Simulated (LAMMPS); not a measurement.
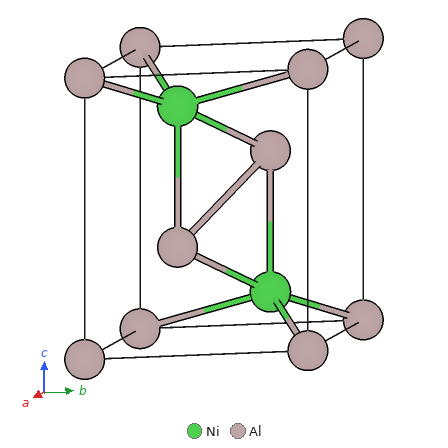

System: Al₃Ni₂, space group P-3m1 (No. 164). The picture shows the conventional cell.

Input file:
```
units metal
atom_style atomic
boundary p p p
atom_modify map array
read_data data.Al3Ni2
pair_style meam
pair_coeff * * library_2nn.meam Mo Co Ni V Fe Al Cr MoCoNiVFeAlCr_2nn.meam Ni Al
neighbor 2.0 bin
neigh_modify every 1 delay 0 check yes one 10000 page 200000
thermo_style custom step temp pe ke etotal press pxx pyy pzz pyz pxz pxy lx ly lz xy xz yz fmax
thermo_modify norm no format float %.10g
thermo 1
dump d all custom 1 dump.txt id type xsu ysu zsu fx fy fz
dump_modify d sort id format float %.9g
run 0
undump d
thermo 0
thermo_style custom step pe press vol pxx pyy pzz pyz pxz pxy fmax
thermo_modify norm no format float %.10g
change_box all x scale 0.979586108716 y scale 0.979586108716 z scale 0.979586108716 xy final $(xy*0.979586108716) xz final $(xz*0.979586108716) yz final $(yz*0.979586108716) remap units box
run 0
print "eos $(vol/atoms:%.8f) $(pe/atoms:%.9f) $(press:%.4f)"
change_box all x scale 1.007042485551 y scale 1.007042485551 z scale 1.007042485551 xy final $(xy*1.007042485551) xz final $(xz*1.007042485551) yz final $(yz*1.007042485551) remap units box
run 0
print "eos $(vol/atoms:%.8f) $(pe/atoms:%.9f) $(press:%.4f)"
change_box all x scale 1.006896769663 y scale 1.006896769663 z scale 1.006896769663 xy final $(xy*1.006896769663) xz final $(xz*1.006896769663) yz final $(yz*1.006896769663) remap units box
run 0
print "eos $(vol/atoms:%.8f) $(pe/atoms:%.9f) $(press:%.4f)"
change_box all x scale 1.006756961724 y scale 1.006756961724 z scale 1.006756961724 xy final $(xy*1.006756961724) xz final $(xz*1.006756961724) yz final $(yz*1.006756961724) remap units box
run 0
print "eos $(vol/atoms:%.8f) $(pe/atoms:%.9f) $(press:%.4f)"
change_box all x scale 1.006622709560 y scale 1.006622709560 z scale 1.006622709560 xy final $(xy*1.006622709560) xz final $(xz*1.006622709560) yz final $(yz*1.006622709560) remap units box
run 0
print "eos $(vol/atoms:%.8f) $(pe/atoms:%.9f) $(press:%.4f)"
change_box all x scale 1.006493688448 y scale 1.006493688448 z scale 1.006493688448 xy final $(xy*1.006493688448) xz final $(xz*1.006493688448) yz final $(yz*1.006493688448) remap units box
run 0
print "eos $(vol/atoms:%.8f) $(pe/atoms:%.9f) $(press:%.4f)"
change_box all x scale 1.006369598483 y scale 1.006369598483 z scale 1.006369598483 xy final $(xy*1.006369598483) xz final $(xz*1.006369598483) yz final $(yz*1.006369598483) remap units box
run 0
print "eos $(vol/atoms:%.8f) $(pe/atoms:%.9f) $(press:%.4f)"
```

Run as:
```bash
lmp -in in.lammps -log none -nocite
```

How it was computed, with LAMMPS 22 Jul 2025 update 4: interatomic potential or force field; energies at scaled volumes of the given cell, shape and fractions fixed unless a setting frees them, counted from the fit's minimum, third-order Birch-Murnaghan fit.

method 2NN MEAM; potentials MoCoNiVFeAlCr_2nn.meam.

Describe the result: the energy against volume. The volume takes the values 12.68, 12.95, 13.22, 13.49, 13.76, 14.03, 14.30 Å³/atom.

A third-order Birch–Murnaghan fit gives V0 = 13.96 Å³/atom, B0 = 122 GPa and B′ = 4.7. The energy is 54.15 meV/atom at volume 12.68 Å³/atom and 2.91 meV/atom at 14.30 Å³/atom; the lowest computed point is at volume 14.03 Å³/atom (0.11 meV/atom), and no other minimum shows.

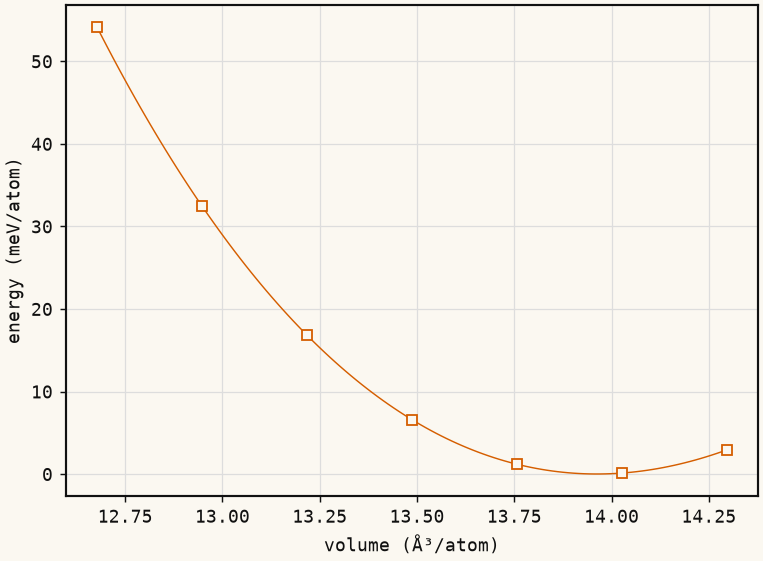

Keep in mind: shape and atomic fractions are frozen while scaling, which makes layered, chain and framework solids too stiff.

The LAMMPS run behind this needed 0.41 s on one thread of AMD EPYC 7R43 (Zen 3). The host was shared, so the time is rough.
